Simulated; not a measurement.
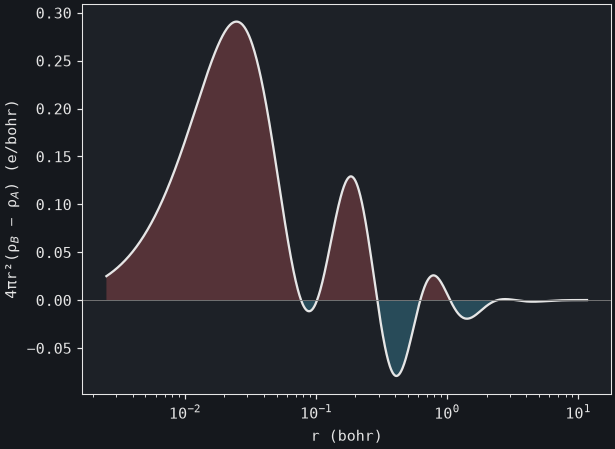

Ca⁺ (Z = 20, 19 electrons) in [Ar] 4s1 was computed with two values of the speed of light (atomic units): c = 137.036; c = 411.108. Computed with the in-house radial solver: Dirac Kohn-Sham, BLYP, spin-unpolarised, spherical densities, point nucleus.

The plot shows the radial density of run B less that of run A; on the logarithmic r axis, areas aren't charges.

Question: Assign A and B and describe the change of the density.

Answer: A is c = 411.108; B is c = 137.036. B holds 0.034 electrons more than A where the difference is positive (most at r = 0.025 bohr) and 0.034 electrons fewer where it is negative (most at r = 0.41 bohr), with no net change.

Run times: two timed runs behind this took 0.1 s of wall time each, on one thread of Arm Neoverse N1. The hosts were shared with other jobs.
